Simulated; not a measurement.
LiAgF₄. A set of calculations on one system.

Space group C2/m. The cell comes from a database of computed structures, not from a measurement.

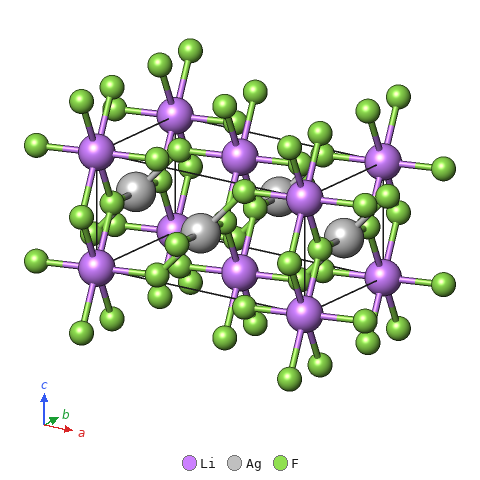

The conventional cell.

Input

```
crystal:
  lattice:
    - [3.3284701801, -3.16038109, 0.0]
    - [3.3284701801, 3.16038109, 0.0]
    - [-0.4874465552, 0.0, 3.4383817014]
  atoms:
    - { symbol: Li, position: [0.0, 0.0, 0.0] }
    - { symbol: Ag, position: [0.5, 0.5, 0.5] }
    - { symbol: F, position: [0.71009114, 0.71009114, 0.94433532] }
    - { symbol: F, position: [0.80544489, 0.19455511, 0.5] }
    - { symbol: F, position: [0.19455511, 0.80544489, 0.5] }
    - { symbol: F, position: [0.28990886, 0.28990886, 0.05566468] }
basis:
  ecutwfc: 500
  fft_grid_basis: typed
kpoints:
  mp_grid: { grid: [6, 6, 8] }
hamiltonian:
  xc: r2scan
  pseudopotentials: { kind: paw }
scf:
  occupations: { method: gaussian, width: 0.05 }
output:
  forces: true
  stress: true
  eigenvalues: true
  bader: true
  write_density: true
  volumetric_format: npy
  elf: true
```

Run with:

```sh
dft run input.yaml --threads 2 --pin off --max-ram 4096MiB --backend cpu --events-out ev --progress --plain --runs-dir out
```

The picture shows the conventional cell (a = 6.66 Å, b = 6.32 Å, c = 3.47 Å, α = 90.00°, β = 98.07°, γ = 90.00°).

These are results of an electronic-structure code, DFT r2SCAN, scalar-relativistic, plane waves, PAW, not measurements.

Core electrons are frozen (PAW), so the maps are meaningful between the atoms, not at the nuclei.

Part 1: Bonding charge

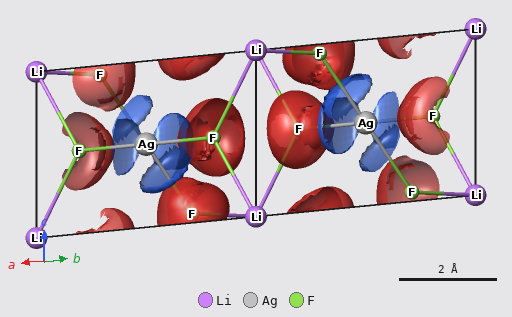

Deformation density (self-consistent density less superposed neutral spherical atoms): red surfaces at +0.08 and blue ones at −0.08 e/Å³, in the conventional cell seen along [110] (the regions close to the nuclei are left out). Cores are masked to 0.8 Å (Li), 0.9 Å (Ag) and 0.6 Å (F).

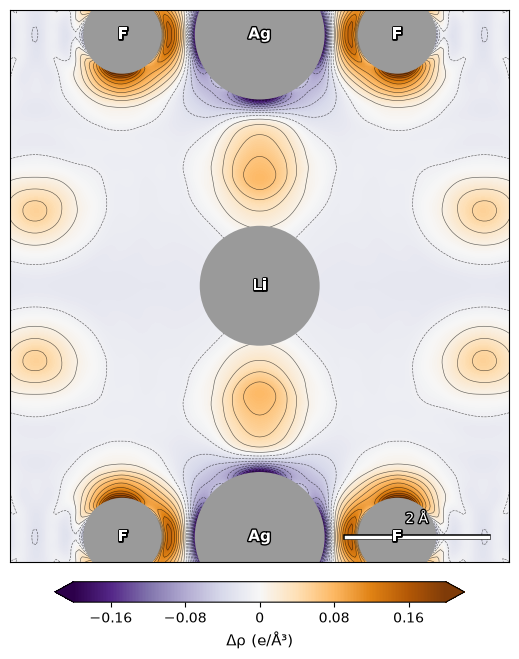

The same field as a map on the (101̄) plane of the conventional cell, with grey discs over the atomic cores.

**Read the map: where is density gained and where lost?**

F–Li (1.91 Å): Δρ is +0.05 e/Å³ at the midpoint (close to a masked core, so read it with care) (this contact isn't in the plane drawn). Ag–F (1.93 Å): Δρ is −0.09 e/Å³ at the midpoint (close to a masked core, so read it with care). Ag–Ag (3.47 Å): Δρ is −0.02 e/Å³ at the midpoint (this contact isn't in the plane drawn). Over the whole cell, outside the masked cores, the largest gain lies at the edge of the masked core of F, and the largest loss lies at the edge of the masked core of Ag. The rearranged charge, half the integral of |Δρ|, is about 0.23 e an atom. Bader charges: Li +0.93, Ag +1.55 and F −0.62 e.

Part 2: Change of volume

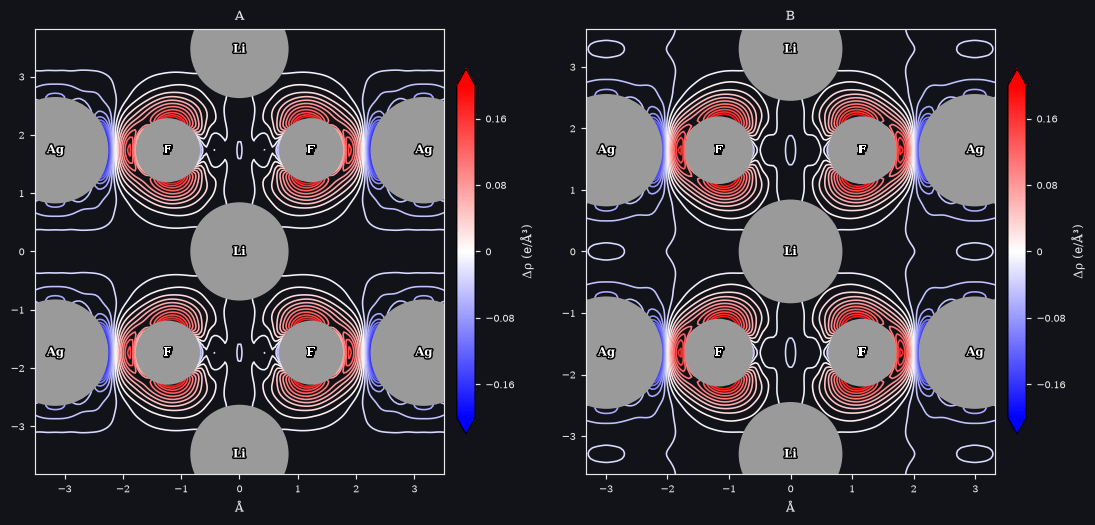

LiAgF₄: deformation density on the (100) plane of the conventional cell at two volumes, with the same fractional coordinates and one colour scale. Grey discs cover the cores.

**Which panel is the larger cell, by how much, and what changes?**

A is the larger cell: B has 85 % of the volume of A.
- The pressure is 0 GPa in A and 24 GPa in B.
- Bader charges in A: Li +0.93, Ag +1.55 and F −0.62 e; in B: Li +0.92, Ag +1.62 and F −0.63 e.
- The rearranged charge is 0.23 e an atom in A and 0.23 e in B.
- The scaled cell isn't relaxed: forces reach 2.0 eV/Å.

Part 3: Taking out a sublattice

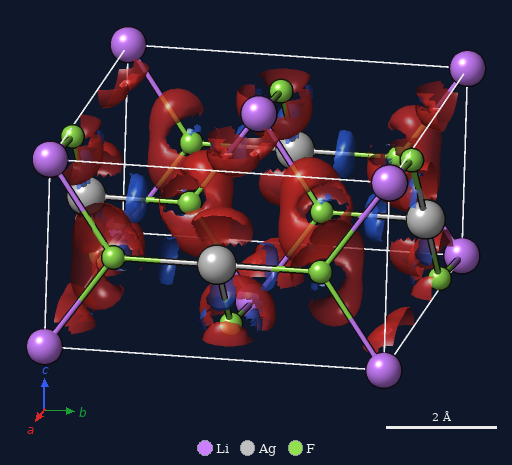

*Density of the crystal less the densities of its Li sublattice and of the rest (Ag and F), each computed alone with the atoms in place (the rest with spin, the Li sublattice without): red surfaces at +0.02 and blue ones at −0.02 e/Å³, in the conventional cell seen at an oblique angle (the regions close to the nuclei are left out). Cores are masked to 0.8 Å (Li), 0.9 Å (Ag) and 0.6 Å (F).*

**What does the difference density show?**

Over the whole cell, outside the masked cores, the largest gain lies at the edge of the masked core of F, and the largest loss lies at the edge of the masked core of Ag. About 0.5 e is rearranged for each Li atom. By Bader's partition Li carries +0.93 e, so it gives electrons to the rest.

**How much energy binds the Li sublattice to the rest, with both frozen?**

E(crystal) − E(Li sublattice) − E(rest) is −8.2 eV for each Li atom (negative: bound). The references are the frozen sublattices, not the elements, so this isn't a formation energy. A moment in a sublattice run without spin would make it less negative.

Part 4: Doping

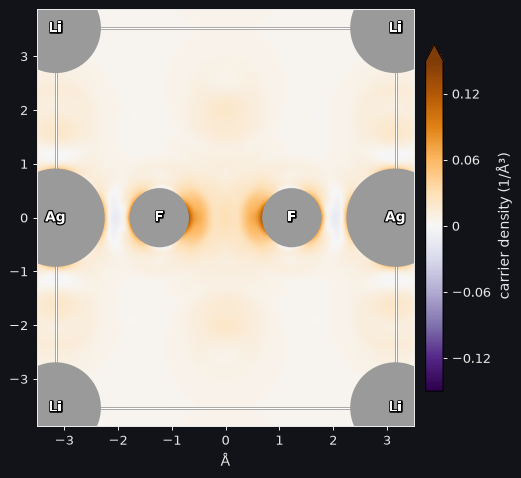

Where the extra electron sits when 0.1 electron is added to the 6-atom cell of the calculation (uniform compensating background, atoms fixed); the change of density for each carrier, counted positive where the carrier is: a map on the (101̄) plane of the conventional cell, with grey discs over the atomic cores. Cores are masked to 0.8 Å (Li), 0.9 Å (Ag) and 0.6 Å (F).

**Describe the change of density.**

Summed over atomic cells sized by the Bader volumes, the added electron divides as F about 70 %, Ag about 30 % and Li little; the most favoured element is Ag, which fills 20 % of the volume. Over the whole cell, outside the cores, it is densest at the edge of the masked core of F. Screening moves a further 0.1 e the other way for each carrier. These are shares of the net change, screening included; the states that take the carrier can be more concentrated.

Part 5: Moving an atom

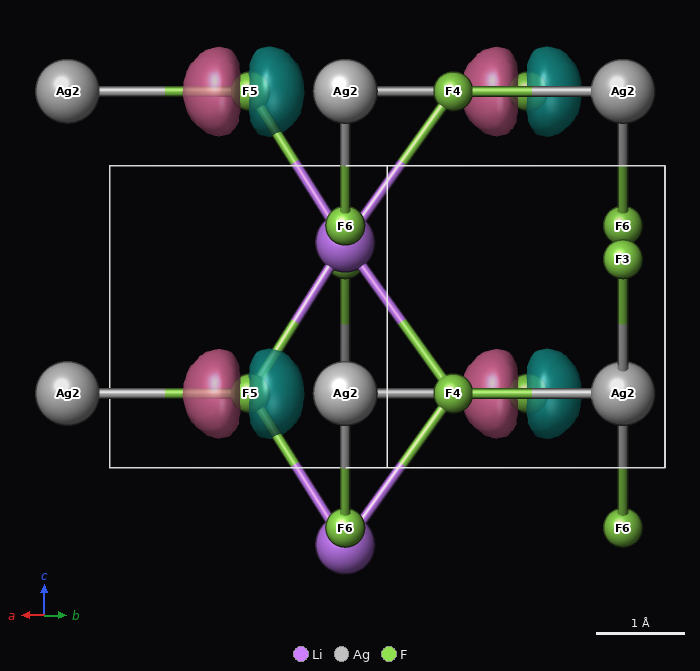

LiAgF₄: one atom of the 6-atom cell (and its periodic copies) was moved a little. Density after less density before, teal at +1 and pink at −1 e/Å³, seen along [110]; cell a = 4.59 Å, b = 4.59 Å, c = 3.47 Å, α = 95.84°, β = 95.84°, γ = 87.03°. The lobes lie largely inside the PAW sphere, where the density is a smoothed one.

**Which atom moved, and which way?**

F5 moved towards the teal lobe, to the right in the picture. In the run the shift was 0.15 Å along [−1 1 0] in the axes of the cell drawn.

**How much does the computed force on the atom change?**

The force on it changes by 1.75 eV/Å along the move, against it: a stiffness of about 12 eV/Å² for this sublattice shift.

Part 6: Putting it together

The two pressures give a mean stiffness −ΔP/Δln V of about 144 GPa over this range, with the atoms held at their fractional positions.

Run times: 62 s (base cell), 51 s (scaled cell), 2.5 min (the rest), 21 s (sublattice Li), 58 s (electron) and 81 s (moved atom), on 2 threads of Arm Neoverse N1, with other jobs on the host.
